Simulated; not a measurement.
# Sb2Se3 (Antimonselite): band gap by G0W0 on PBE

Wanted: the fundamental gap of Sb2Se3 (Antimonselite) with a many-body correction, and what it costs.

Main program and level: unnamed code; PBE, then G0W0 on it, plane waves, PAW.

**Experimental background.**

- Gap 1.294 eV: optical absorption edge, E perpendicular to c; optical absorption; 11 K; bulk crystal (single crystal, 113 um thick) (“Excitonic and electronic transitions in Me–Sb2Se3 structures”, 2020, pmc:7372245).

- Gap 1.442 eV: direct gap from B exciton series (n=1 position plus binding energy), E perpendicular to c; exciton absorption; 11 K; bulk crystal (thin cleaved single crystal) (“Excitonic and electronic transitions in Me–Sb2Se3 structures”, 2020, pmc:7372245).

- Gap 1.278 eV: optical absorption edge, E parallel to c; optical absorption; 11 K; bulk crystal (single crystal, 113 um thick) (“Excitonic and electronic transitions in Me–Sb2Se3 structures”, 2020, pmc:7372245).

- Gap 1.34 eV: direct optical gap from Tauc plot, stoichiometric film; optical transmittance; 300 K; film (“A Novel Thermochemical Metal Halide Treatment for High-Performance Sb2Se3 Photocathodes”, 2020, pmc:7824267).

- Gap 1.191 eV: optical absorption edge, E parallel to c; optical absorption; 300 K; bulk crystal (single crystal, 113 um thick) (“Excitonic and electronic transitions in Me–Sb2Se3 structures”, 2020, pmc:7372245).

This is a selection; 1 further report is not listed.

Most raw output is cut from this account.

## 1. Set-up

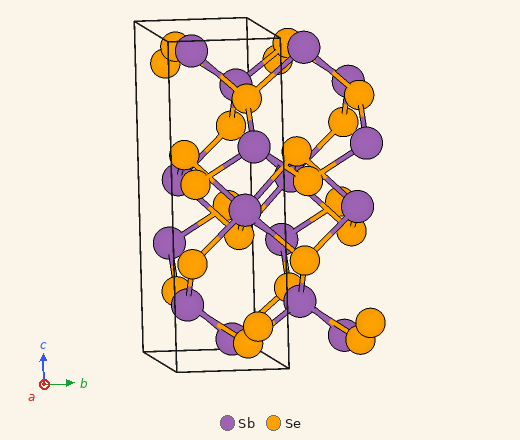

The cell as given, slightly off an axis (antimony purple, selenium orange). 1×2×1 cells are drawn. Bonds to atoms that aren't drawn are left out.

The cell and positions come from the Crystallography Open Database and are kept as given unless a step says otherwise. Spin-orbit coupling is left out unless a step names it. The default PAW set here is soft_2. Its files were made with PBE.

## 2. Bands along the symmetry lines

Levels along a band path, at the cheap level, show where the edges lie and whether the meshes to come will hold them.

This step: DFT, PBE, plane waves, PAW.

input.yaml reads:

```yaml
crystal:
  lattice:
    - [11.77, 0.0, 0.0]
    - [0.0, 3.962, 0.0]
    - [0.0, 0.0, 11.62]
  atoms:
    - { symbol: Sb, position: [0.0305, 0.25, 0.328] }
    - { symbol: Sb, position: [0.9695, 0.75, 0.672] }
    - { symbol: Sb, position: [0.4695, 0.75, 0.828] }
    - { symbol: Sb, position: [0.5305, 0.25, 0.172] }
    - { symbol: Sb, position: [0.1478, 0.75, 0.0397] }
    - { symbol: Sb, position: [0.8522, 0.25, 0.9603] }
    - { symbol: Sb, position: [0.3522, 0.25, 0.5397] }
    - { symbol: Sb, position: [0.6478, 0.75, 0.4603] }
    - { symbol: Se, position: [0.0534, 0.25, 0.8732] }
    - { symbol: Se, position: [0.9466, 0.75, 0.1268] }
    - { symbol: Se, position: [0.4466, 0.75, 0.3732] }
    - { symbol: Se, position: [0.5534, 0.25, 0.6268] }
    - { symbol: Se, position: [0.1302, 0.75, 0.4434] }
    - { symbol: Se, position: [0.8698, 0.25, 0.5566] }
    - { symbol: Se, position: [0.3698, 0.25, 0.9434] }
    - { symbol: Se, position: [0.6302, 0.75, 0.0566] }
    - { symbol: Se, position: [0.2132, 0.25, 0.1935] }
    - { symbol: Se, position: [0.7868, 0.75, 0.8065] }
    - { symbol: Se, position: [0.2868, 0.75, 0.6935] }
    - { symbol: Se, position: [0.7132, 0.25, 0.3065] }
kpoints:
  mp_grid: { grid: [2, 6, 2] }
  band_path:
    path:
      - [[0.0, 0.0, 0.0], [0.5, 0.0, 0.0], [0.5, 0.5, 0.0], [0.0, 0.5, 0.0], [0.0, 0.0, 0.0], [0.0, 0.0, 0.5], [0.5, 0.0, 0.5], [0.5, 0.5, 0.5], [0.0, 0.5, 0.5], [0.0, 0.0, 0.5]]
      - [[0.5, 0.0, 0.0], [0.5, 0.0, 0.5]]
      - [[0.0, 0.5, 0.0], [0.0, 0.5, 0.5]]
      - [[0.5, 0.5, 0.0], [0.5, 0.5, 0.5]]
    npoints: 6
hamiltonian:
  xc: pbe
scf:
  occupations: { method: fermi_dirac, width: 0.02 }
  n_extra_bands: 10
output:
  eigenvalues: true
  forces: true
  stress: true
```

The run is started by

```
dft run input.yaml --threads 32 --pin off --max-ram 82944MiB --backend cuda --events-out ev --progress --plain --runs-dir out --devices 1 --max-vram 78GiB
```

Elapsed: 2.7 s, on 1 × NVIDIA GB200 (shared by 2 runs) with 32 threads of Arm Neoverse V2, shared host; peak memory 1.4 GiB; 25 s of CPU time.

This step gave:

```
pressure             : 3.333 GPa
filled bands         : 156
gap                  : 0.9747 eV
valence top at       : k = (0.000, 0.000, 0.250)
conduction bottom at : k = (0.000, 0.000, 0.250)
least direct gap     : 0.9747 eV
```

The gap is direct, at (0.000, 0.000, 0.250).

Electronic bands along the path, in eV, zero at the top of the highest nominally filled band:

| point | band 153 | band 154 | band 155 | band 156 | band 157 | band 158 | band 159 | band 160 |
| --- | --- | --- | --- | --- | --- | --- | --- | --- |
| Γ | -0.33 | -0.19 | -0.15 | -0.09 | 1.10 | 1.21 | 1.33 | 1.46 |
| X | -0.23 | -0.23 | -0.02 | -0.02 | 1.15 | 1.15 | 1.40 | 1.40 |
| S | -0.48 | -0.48 | -0.48 | -0.48 | 1.88 | 1.88 | 1.88 | 1.88 |
| Y | -0.68 | -0.68 | -0.32 | -0.32 | 1.74 | 1.74 | 1.86 | 1.86 |
| Γ | -0.33 | -0.19 | -0.15 | -0.09 | 1.10 | 1.21 | 1.33 | 1.46 |
| Z | -0.29 | -0.29 | -0.11 | -0.11 | 1.00 | 1.00 | 1.74 | 1.74 |
| U | -0.43 | -0.43 | -0.24 | -0.24 | 1.00 | 1.00 | 1.81 | 1.81 |
| R | -0.82 | -0.82 | -0.82 | -0.82 | 1.73 | 1.73 | 1.73 | 1.73 |
| T | -0.75 | -0.75 | -0.54 | -0.54 | 1.48 | 1.48 | 1.83 | 1.83 |
| Z | -0.29 | -0.29 | -0.11 | -0.11 | 1.00 | 1.00 | 1.74 | 1.74 |
| jump to X | -0.23 | -0.23 | -0.02 | -0.02 | 1.15 | 1.15 | 1.40 | 1.40 |
| U | -0.43 | -0.43 | -0.24 | -0.24 | 1.00 | 1.00 | 1.81 | 1.81 |
| jump to Y | -0.68 | -0.68 | -0.32 | -0.32 | 1.74 | 1.74 | 1.86 | 1.86 |
| T | -0.75 | -0.75 | -0.54 | -0.54 | 1.48 | 1.48 | 1.83 | 1.83 |
| jump to S | -0.48 | -0.48 | -0.48 | -0.48 | 1.88 | 1.88 | 1.88 | 1.88 |
| R | -0.82 | -0.82 | -0.82 | -0.82 | 1.73 | 1.73 | 1.73 | 1.73 |

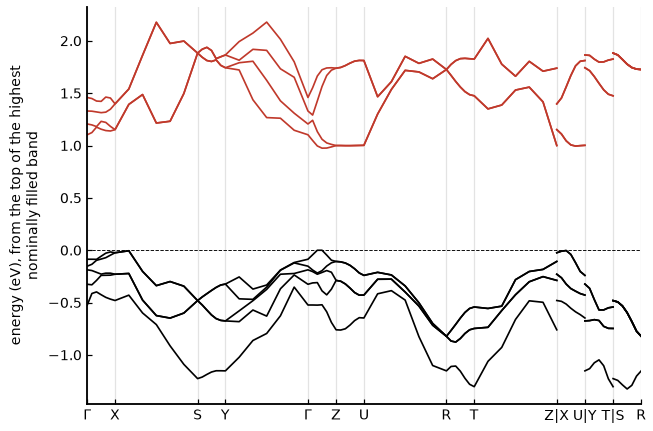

Electronic bands along the path; lines of filled and empty bands in two colours.

## 3. G0W0 on the 2×4×2 mesh

Now the one-shot GW correction: screening in the RPA, then the self-energy of the levels asked for.

This step: G0W0 on PBE, plane waves, PAW.

input.yaml, the sections that differ from step 2:

```yaml
kpoints:
  mp_grid: { grid: [2, 4, 2] }
scf:
  occupations: { method: fixed }
gw:
  n_empty_bands: 1419
  ecut_chi: 110.0
  qp_bands: [v2, c2]
  qp_kpoints: band_edges
  screening: { model: contour_deformation }
# crystal, hamiltonian: as in step 2
# output: removed
```

The job ended after 1.9 min (1 × NVIDIA GB200 (shared by 2 runs) with 32 threads; peak memory 8.8 GiB).

This step gave:

```
bands summed                                 : 1575
RPA ε∞ on this mesh (eigenvalues)            : 11.72, 17.69, 18.45
plane waves in the screening matrix          : 1449
q-points in the mesh                         : 16
G0W0 gap on the mesh                         : 1.371 eV
k of the valence top                         : 0, 0, 0
k of the conduction bottom                   : 0, 0, -0.5
starting gap on the mesh                     : 1.029 eV
Z at the valence top                         : 0.7477
Z at the conduction bottom                   : 0.7653
least direct G0W0 gap on the computed points : 1.431 eV
```

The gap on the mesh goes from 1.03 eV to 1.37 eV, a correction of +0.34 eV, though a band edge has moved to another state. The start differs from the 0.97 eV found before because this mesh misses an edge.

Limits: finite bands, cutoff and mesh; no spin-orbit coupling; coarse k mesh. v1 is the top filled band, c1 the lowest empty one. The levels before and after the correction (eV, zero at the valence-band top of each column):

|  | conduction bottom | valence top |
| --- | --- | --- |
| Kohn-Sham | 1.03 | 0.00 |
| G0W0 | 1.37 | 0.00 |

|  | level | occupation | energy (eV) |
| --- | --- | --- | --- |
| Kohn-Sham | Γ v2 | 2 | -0.130 |
| Kohn-Sham | Γ v1 | 2 | -0.063 |
| Kohn-Sham | Γ c1 | 0 | 1.125 |
| Kohn-Sham | Γ c2 | 0 | 1.234 |
| Kohn-Sham | (0 0 -0.5) v2-v1 | 2 | -0.085 |
| Kohn-Sham | (0 0 -0.5) c1-c2 | 0 | 1.029 |
| G0W0 | Γ v2 | 2 | -0.127 |
| G0W0 | Γ v1 | 2 | 0.000 |
| G0W0 | Γ c1 | 0 | 1.431 |
| G0W0 | Γ c2 | 0 | 1.657 |
| G0W0 | (0 0 -0.5) v2-v1 | 2 | -0.100 |
| G0W0 | (0 0 -0.5) c1-c2 | 0 | 1.371 |

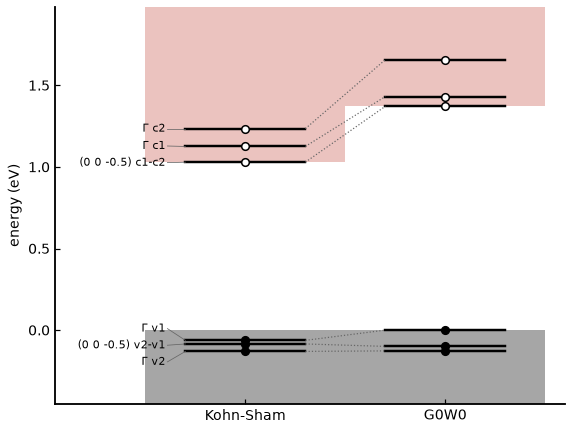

Levels before and after the correction. Shaded: valence and conduction bands. Filled marks are occupied levels, open marks empty ones.

The parts of the quasiparticle energy at the two band edges (eV; QP = start + Σx + Σc − Vxc):

| run | edge | start | Σx | Σc | Vxc | Z | QP |
| --- | --- | --- | --- | --- | --- | --- | --- |
| G0W0 | valence top | 8.34 | -16.02 | 0.59 | -15.17 | 0.75 | 8.08 |
| G0W0 | conduction bottom | 9.43 | -10.01 | -3.19 | -13.21 | 0.77 | 9.45 |

 Where G0W0 reorders the edges (G0W0), the two states listed lie further apart at the start than the starting gap.

## 4. Spin-orbit coupling

The many-body steps leave out spin-orbit coupling, so its effect is taken from a two-component run, with twice the bands.

This step: DFT, PBE with spin-orbit coupling, plane waves, PAW.

Edit input.yaml of step 3 so:

```diff
@@ -27,3 +27,15 @@
 kpoints:
-  mp_grid: { grid: [2, 4, 2] }
+  mp_grid: { grid: [2, 6, 2] }
+  band_path:
+    path:
+      - [0.0, 0.0, 0.0]
+      - [0.5, 0.0, 0.0]
+      - [0.5, 0.5, 0.0]
+      - [0.0, 0.5, 0.0]
+      - [0.0, 0.0, 0.5]
+      - [0.5, 0.0, 0.5]
+      - [0.5, 0.5, 0.5]
+      - [0.0, 0.5, 0.5]
+      - [0.0, 0.0, 0.25]
+    npoints: 1
 hamiltonian:
@@ -31,8 +43,10 @@
 scf:
-  occupations: { method: fixed }
-gw:
-  n_empty_bands: 1419
-  ecut_chi: 110.0
-  qp_bands: [v2, c2]
-  qp_kpoints: band_edges
-  screening: { model: contour_deformation }
+  occupations: { method: fermi_dirac, width: 0.02 }
+  n_extra_bands: 20
+magnetization:
+  noncollinear: true
+  spin_orbit: true
+output:
+  eigenvalues: true
+  forces: true
+  stress: true
```

Run time: 5.1 s. Hardware: 1 × NVIDIA GB200 (shared by 2 runs) with 32 threads; peak memory 3 GiB.

Numbers from this step:

* pressure: 3.381 GPa
* gap: 0.8802 eV
* valence top at: k = (0.000, 0.000, 0.250)
* conduction bottom at: k = (0.000, 0.000, 0.250)
* least direct gap: 0.8802 eV

The gap stands −0.09 eV against PBE.

With spin-orbit coupling the PBE gap goes from 0.975 eV to 0.880 eV, a change of −0.095 eV, read at the same corners and edge points and on the mesh. G0W0 puts an edge on another state, which the coupling shifts by another amount, so no sum is formed.

## 5. Outcome

| Quantity | Value |
| --- | --- |
| PBE gap | 0.97 eV, direct |
| G0W0 gap on the mesh | 1.37 eV, from k = Γ to k = (0.000, 0.000, -0.500) |
| GW settings | 2×4×2 mesh, 1419 empty bands, screening to 110 eV |
| known limits | not at the basis limit; no spin-orbit coupling; coarse k mesh |

**Reading.** The correction moves the gap on the mesh from 1.03 eV to 1.37 eV (+0.34 eV). The two states that bound the G0W0 gap shift by −0.27 and +0.01 eV on the run's own scale. G0W0 reorders the edges: its gap runs from Γ to (0.000, 0.000, -0.500), states that lie 1.09 eV apart in PBE. Like for like they move by +0.28 eV; the correction varies over the zone, so a rigid shift is only rough here. Z is 0.75 and 0.77 at the edges, as usual for well-defined quasiparticles. The GW step took 1.9 min, about 42 times the 2.7 s of the PBE step. The run is at finite bands, cutoff and mesh; with a second rung (815 bands and 66 eV gave 1.31 eV, 1575 bands and 110 eV 1.37 eV), a line in one over the bands estimates the limit at 1.43 eV on this mesh. Against experiment, by G0W0@PBE: the gap of 1.37 eV lies +0.08 eV from the measured 1.294 eV (optical, 11 K, 2020); the gap of 1.37 eV lies +0.09 eV from the measured 1.278 eV (optical, 11 K, 2020); the gap of 1.37 eV lies +0.18 eV from the measured 1.191 eV (optical, 300 K, 2020). An exciton line or allowed optical edge lies below the quasiparticle gap by the binding energy; a forbidden edge can push the onset above it. The step to the limit would move the fundamental gap by +0.06 eV. The calculation has static nuclei and no excitons; a measured gap holds zero-point and thermal motion, which mostly lowers it. The 2×4×2 mesh is coarse for this cell (its supercell is 16 Å along the shortest edge). The RPA ε∞ on it, from the PBE start, is 11.72, 17.69 and 18.45; such meshes misread the long-range screening, most where the gap is narrow. The many-body steps are scalar-relativistic: spin-orbit coupling is not in them.

[Paths, hosts, dates, memory and timing lines, banners, echoed tables and standing remarks are left out of the program output.]

[Logs are printed without paths, hosts, clocks, repeated set-up lines and the standing remarks that a program may print on its own settings, such as how far it seeks lower states.]

[Runs of the session that timed out or met a known fault of the program may be left out.]

[Cells called generated may have been cut or substituted from an entry of the Crystallography Open Database or the Materials Project.]

[Hosts, paths, dates, database ids (printed as entryN), source tags and the programs' standing remarks are cut or masked in the printed files.]
